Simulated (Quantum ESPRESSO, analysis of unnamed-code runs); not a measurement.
## MgB2C2 (Pnnm):H_i (+1), modes by finite differences (Quantum ESPRESSO)

Aim: the highest vibrational modes at H_i in MgB2C2 (Pnnm), charge +1, from forces under small displacements. Model: a cell of 60 host atoms with 1 H put in.

Program: Quantum ESPRESSO 7.5. Level of theory: Quantum ESPRESSO plane-wave DFT, PBEsol, PseudoDojo 0.4.1 SR PBEsol standard potentials; relaxation and finite-displacement force constants of a defect supercell. Results are calculated unless marked as measured.

### 1. Starting point

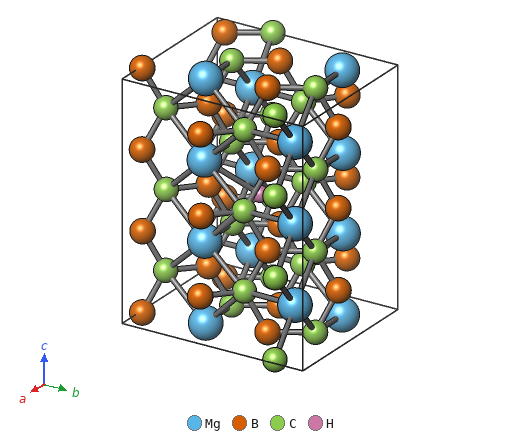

The cell as given, slightly off an axis (magnesium blue, boron orange, carbon green, hydrogen pink). Some periodic images of atoms are drawn too.

The cell holds 61 atoms: 12 Mg, 24 B, 24 C and 1 H. Its edges and angles: a = 8.536 Å, b = 8.536 Å, c = 8.305 Å, α = 90.0°, β = 90.0°, γ = 65.6°. It derives from MgB2C2. Nearest the centre at fractional (0.770, 0.185, 0.168): H61 at 0.01 Å, B32 at 2.12 Å, C13 at 2.14 Å, B12 at 2.14 Å, C15 at 2.14 Å, B6 at 2.14 Å, C18 at 2.25 Å, C38 at 2.26 Å. The cell carries charge +1.

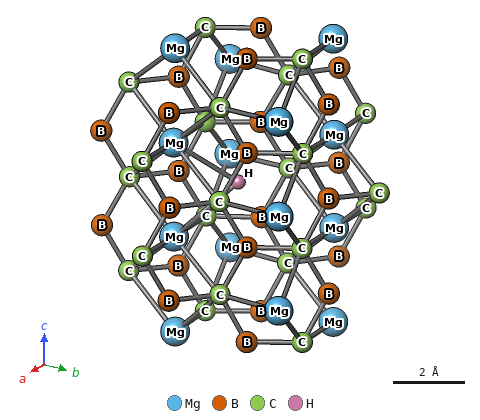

The atoms within 5 Å of the centre.

The host's cell was relaxed beforehand at this level; the supercell's shortest repeat is 8.3 Å, and it is sampled at the zone centre.

### 2. Relaxation

Harmonic modes want a structure without forces; the start is slightly displaced and has no symmetry.

Contents of pw.in:

```
&CONTROL
  calculation = 'relax'
  prefix = 'pwscf'
  outdir = './tmp'
  pseudo_dir = './pseudo'
  tprnfor = .true.
  disk_io = 'low'
  nstep = 90
  forc_conv_thr = 0.00047
  etot_conv_thr = 0.0001
/
&SYSTEM
  ibrav = 0
  nat = 61
  ntyp = 4
  ecutwfc = 84
  nbnd = 152
  occupations = 'smearing'
  smearing = 'fd'
  degauss = 0.00073499
  tot_charge = 1
  nosym = .true.
/
&ELECTRONS
  conv_thr = 6d-08
  electron_maxstep = 100
  mixing_beta = 0.5
/
&IONS
  ion_dynamics = 'bfgs'
/
ATOMIC_SPECIES
Mg    24.3050 Mg.upf
B     10.8100 B.upf
C     12.0110 C.upf
H      1.0080 H.upf
CELL_PARAMETERS angstrom
   4.6229305514    7.1761500755    0.0000000000
  -4.6229305514    7.1761500755    0.0000000000
   0.0000000000    0.0000000000    8.3052180169
ATOMIC_POSITIONS angstrom
Mg    -2.3114468234    3.5925562208    1.3800909350
Mg     2.2981063981    3.5812549760    1.3693283045
Mg     0.0009021540    0.0201032287   -0.0073830978
Mg    -0.0093071235    7.1834977062    0.0053533051
B     -0.5366034869    5.2224836743    1.3837642255
B     -0.5277551527   12.3924275522    1.3773387664
B      0.5096663595    1.9203663144    1.3565769773
B      0.5346583337    9.0968477587    1.3882719682
B     -1.7709293088    8.8217117685   -0.0377513957
B      2.8415695829    8.8237882185    0.0016996348
B     -2.8726020128    5.5206181191   -0.0146777862
B      1.7611480165    5.5436978976   -0.0121130201
C     -0.9951095040    1.5994114345    1.3754489963
C     -0.9962972076    8.7639526241    1.3851597294
C      0.9762458410    5.5911465925    1.4045853541
C      0.9714145082   12.7790453048    1.3859933132
C     -1.3264656532    5.2042268724    0.0114338957
C      3.2880976206    5.1753383676    0.0086503438
C     -3.3089186860    9.1883231808   -0.0009977598
C      1.3268523107    9.1996573656   -0.0101349338
Mg    -2.3084181966    3.5811254241    4.1545180346
Mg     2.2936573578    3.5793855138    4.1496660689
Mg     0.0134814581    0.0171783301    2.7485530888
Mg    -0.0119196355    7.1858536268    2.7385197089
B     -0.5451322486    5.2349813911    4.1714642331
B     -0.5278436421   12.4076825691    4.1470803701
B      0.5344317696    1.9625623215    4.1461886343
B      0.5336294948    9.1211482920    4.1507974518
B     -1.7762398385    8.8078047256    2.7682331836
B      2.8429962580    8.8420076494    2.7782023332
B     -2.8500121305    5.5378101336    2.7633079624
B      1.7890624705    5.5277034248    2.7771567410
C     -1.0139850771    1.5913457872    4.1272859467
C     -1.0251516126    8.7577285087    4.1391100944
C      0.9970824703    5.6236758384    4.1401331607
C      0.9852625246   12.7692356237    4.1600042078
C     -1.3194896883    5.1711316692    2.7789429500
C      3.3138855687    5.1587154867    2.7672182859
C     -3.3055576514    9.1622622574    2.7723035922
C      1.3039742502    9.1926605274    2.7712971943
Mg    -2.3101256784    3.5792096124    6.9192358668
Mg     2.2814990813    3.5711039257    6.9264576111
Mg    -0.0319285056    0.0126991278    5.5106205642
Mg     0.0113510775    7.1634676200    5.5484968776
B     -0.5362204325    5.2133881709    6.9397522454
B     -0.5165590933   12.4116036969    6.9169062700
B      0.5357866961    1.9250820956    6.9374938155
B      0.5300413217    9.1150915998    6.9091155681
B     -1.7826716716    8.8053498554    5.5556680510
B      2.8473386628    8.8390045570    5.5370118802
B     -2.8600660293    5.5228841393    5.5284085455
B      1.7733999616    5.5221554156    5.5323131856
C     -1.0153002986    1.5740428975    6.9458258773
C     -1.0046901766    8.7464842551    6.9260749091
C      1.0157307614    5.5681941245    6.9178871864
C      0.9851408901   12.7397392724    6.9320389148
C     -1.3171952561    5.1752922518    5.5255273392
C      3.3129087165    5.1661311639    5.5346684632
C     -3.3227108660    9.1598379853    5.5568449891
C      1.3092370268    9.1824547321    5.5363051548
H      2.6984813883    6.8413986836    1.4025186777
K_POINTS gamma
```

Started as:

```bash
> OMP_NUM_THREADS=1 mpirun -n 4 pw.x -in pw.in > pw.out
```

The log of the run:

```text
[shortened: banners, details of potentials and solvers, and blank lines are left out]
     gamma-point specific algorithms are used
     one sub-group per band group will be used
     scalapack distributed-memory algorithm (size of sub-group:  2*  2 procs)
     bravais-lattice index     =            0
     lattice parameter (alat)  =      16.1313  a.u.
     unit-cell volume          =    3718.6604 (a.u.)^3
     number of atoms/cell      =           61
     number of atomic types    =            4
     number of electrons       =       288.00
     number of Kohn-Sham states=          152
     kinetic-energy cutoff     =      84.0000  Ry
     charge density cutoff     =     336.0000  Ry
     scf convergence threshold =      6.0E-08
     mixing beta               =       0.5000
     number of iterations used =            8  plain     mixing
     energy convergence thresh.=      1.0E-04
     force convergence thresh. =      4.7E-04
     Exchange-correlation= PBESOL
                           (   1   4  10   8   0   0   0)
     nstep                     =           90
     crystal axes: (cart. coord. in units of alat)
               a(1) = (   0.541561   0.840662   0.000000 )
               a(2) = (  -0.541561   0.840662   0.000000 )
               a(3) = (   0.000000   0.000000   0.972928 )
     PseudoPot. # 1 for Mg read from file:
     Mg.upf
     Pseudo is Norm-conserving, Zval = 10.0
     PseudoPot. # 2 for B  read from file:
     B.upf
     Pseudo is Norm-conserving + core correction, Zval =  3.0
     PseudoPot. # 3 for C  read from file:
     C.upf
     Pseudo is Norm-conserving + core correction, Zval =  4.0
     PseudoPot. # 4 for H  read from file:
     H.upf
     Pseudo is Norm-conserving, Zval =  1.0
     atomic species   valence    mass     pseudopotential
     Mg               10.00    24.30500     Mg( 1.00)
     B                 3.00    10.81000     B ( 1.00)
     C                 4.00    12.01100     C ( 1.00)
     H                 1.00     1.00800     H ( 1.00)
     No symmetry found
     site n.     atom                  positions (alat units)
         1        Mg     tau(   1) = (  -0.2707782   0.4208558   0.1616730  )
         2        Mg     tau(   2) = (   0.2692154   0.4195319   0.1604122  )
         3        Mg     tau(   3) = (   0.0001057   0.0023550  -0.0008649  )
         4        Mg     tau(   4) = (  -0.0010903   0.8415224   0.0006271  )
[...]
number of k points=     1  Fermi-Dirac smearing, width (Ry)=  0.0007
                       cart. coord. in units 2pi/alat
        k(    1) = (   0.0000000   0.0000000   0.0000000), wk =   2.0000000
     Dense  grid:   193362 G-vectors     FFT dimensions: (  96,  96,  96)
     starting charge     288.9834, renormalised to     288.0000
     Self-consistent Calculation
     iteration #  1     ecut=    84.00 Ry     beta= 0.50
     total energy              =   -1852.69615481 Ry
     estimated scf accuracy    <       9.72900212 Ry
     iteration #  2     ecut=    84.00 Ry     beta= 0.50
     total energy              =   -1854.34614994 Ry
     estimated scf accuracy    <       1.31642228 Ry
     iteration #  3     ecut=    84.00 Ry     beta= 0.50
     total energy              =   -1854.62097212 Ry
     estimated scf accuracy    <       1.28375710 Ry
[...]
[... 326 further cycles ...]
[...]
estimated scf accuracy    <       0.00000004 Ry
     iteration #  5     ecut=    84.00 Ry     beta= 0.50
     total energy              =   -1854.91875742 Ry
     estimated scf accuracy    <       0.00000001 Ry
     iteration #  6     ecut=    84.00 Ry     beta= 0.50
     total energy              =   -1854.91875742 Ry
     estimated scf accuracy    <          1.7E-09 Ry
     iteration #  7     ecut=    84.00 Ry     beta= 0.50
     End of self-consistent calculation
          k = 0.0000 0.0000 0.0000 ( 24190 PWs)   bands (ev):
   -66.9603 -66.9579 -66.9368 -66.8304 -66.8019 -66.7831 -66.7795 -66.7599
   -66.7562 -66.7269 -66.7228 -66.7156 -33.9852 -33.9668 -33.9449 -33.9422
   -33.9369 -33.9306 -33.9256 -33.9252 -33.8960 -33.8405 -33.8123 -33.8027
   -33.7970 -33.7957 -33.7856 -33.7735 -33.7689 -33.7649 -33.7608 -33.7552
[...]
the Fermi energy is     8.6797 ev
!    total energy              =   -1854.91875742 Ry
     estimated scf accuracy    <          3.7E-10 Ry
     smearing contrib. (-TS)   =       0.00000000 Ry
     internal energy E=F+TS    =   -1854.91875742 Ry
     The total energy is F=E-TS. E is the sum of the following terms:
     one-electron contribution =   -1037.24558318 Ry
     hartree contribution      =     597.99146467 Ry
     xc contribution           =    -349.45184726 Ry
     ewald contribution        =   -1066.21279166 Ry
     convergence has been achieved in   7 iterations
     Forces acting on atoms (cartesian axes, Ry/au):
     atom    1 type  1   force =    -0.00040811   -0.00020916    0.00002788
     atom    2 type  1   force =     0.00022620    0.00003926   -0.00006124
     atom    3 type  1   force =     0.00029476   -0.00012882   -0.00016920
     atom    4 type  1   force =     0.00006174   -0.00022127   -0.00021239
[...]
Total force =     0.001929     Total SCF correction =     0.000070
     Energy error            =      9.1E-06 Ry
     Gradient error          =      5.5E-04 Ry/Bohr
     number of scf cycles    =  41
     number of bfgs steps    =  40
     energy             old  =   -1854.9187483020 Ry
     energy             new  =   -1854.9187574226 Ry
     CASE: energy            _new < energy            _old
     new trust radius        =       0.0027453202 bohr
     new conv_thr            =       0.0000000006 Ry
ATOMIC_POSITIONS (angstrom)
Mg              -2.3981389136        3.6104409517        1.3831822602
Mg               2.2699097271        3.5946106456        1.3832731362
Mg               0.0942839676       -0.0344511100       -0.0538579844
Mg              -0.0309035004        7.1605170129       -0.0070613633
[...]
Self-consistent Calculation
     iteration #  1     ecut=    84.00 Ry     beta= 0.50
     total energy              =   -1854.91876175 Ry
     estimated scf accuracy    <       0.00000293 Ry
     iteration #  2     ecut=    84.00 Ry     beta= 0.50
     total energy              =   -1854.91876222 Ry
     estimated scf accuracy    <       0.00000055 Ry
     iteration #  3     ecut=    84.00 Ry     beta= 0.50
     total energy              =   -1854.91876234 Ry
     estimated scf accuracy    <       0.00000016 Ry
     iteration #  4     ecut=    84.00 Ry     beta= 0.50
     total energy              =   -1854.91876237 Ry
     estimated scf accuracy    <       0.00000001 Ry
     iteration #  5     ecut=    84.00 Ry     beta= 0.50
     total energy              =   -1854.91876237 Ry
     estimated scf accuracy    <          3.7E-09 Ry
     iteration #  6     ecut=    84.00 Ry     beta= 0.50
     End of self-consistent calculation
          k = 0.0000 0.0000 0.0000 ( 24190 PWs)   bands (ev):
   -66.9603 -66.9578 -66.9364 -66.8295 -66.8025 -66.7828 -66.7792 -66.7602
   -66.7566 -66.7272 -66.7232 -66.7161 -33.9851 -33.9668 -33.9445 -33.9422
   -33.9368 -33.9305 -33.9252 -33.9251 -33.8956 -33.8397 -33.8115 -33.8025
   -33.7975 -33.7949 -33.7861 -33.7739 -33.7695 -33.7647 -33.7605 -33.7556
[...]
the Fermi energy is     8.6798 ev
!    total energy              =   -1854.91876237 Ry
     estimated scf accuracy    <          5.5E-10 Ry
     smearing contrib. (-TS)   =       0.00000000 Ry
     internal energy E=F+TS    =   -1854.91876237 Ry
     The total energy is F=E-TS. E is the sum of the following terms:
     one-electron contribution =   -1037.24914877 Ry
     hartree contribution      =     597.99338627 Ry
     xc contribution           =    -349.45201071 Ry
     ewald contribution        =   -1066.21098917 Ry
     convergence has been achieved in   6 iterations
     Forces acting on atoms (cartesian axes, Ry/au):
     atom    1 type  1   force =    -0.00022874   -0.00012275   -0.00000212
     atom    2 type  1   force =     0.00021334   -0.00002047   -0.00009803
     atom    3 type  1   force =     0.00021402    0.00004346   -0.00004199
     atom    4 type  1   force =     0.00007238   -0.00008901   -0.00007296
[...]
Total force =     0.001416     Total SCF correction =     0.000081
     Energy error            =      4.9E-06 Ry
     Gradient error          =      3.0E-04 Ry/Bohr
     bfgs converged in  42 scf cycles and  41 bfgs steps
     (criteria: energy <  1.0E-04 Ry, force <  4.7E-04 Ry/Bohr)
     End of BFGS Geometry Optimization
     Final energy             =   -1854.9187623725 Ry
Begin final coordinates
ATOMIC_POSITIONS (angstrom)
Mg              -2.3981389136        3.6104409517        1.3831822602
Mg               2.2699097271        3.5946106456        1.3832731362
Mg               0.0942839676       -0.0344511100       -0.0538579844
Mg              -0.0309035004        7.1605170129       -0.0070613633
[...]
End final coordinates
   JOB DONE.
```

Elapsed: 12 min, on 4 MPI ranks of Arm Neoverse V2, shared host; peak memory 0.81 GiB; 49 min of CPU time.

(Continued in part 2 of 2.)

[Logs are printed without paths, hosts, clocks, repeated set-up lines and the standing remarks that a program may print on its own settings, such as how far it seeks lower states.]

[Hosts, paths, dates, database ids (printed as entryN), source tags and the programs' standing remarks are cut or masked in the printed files.]
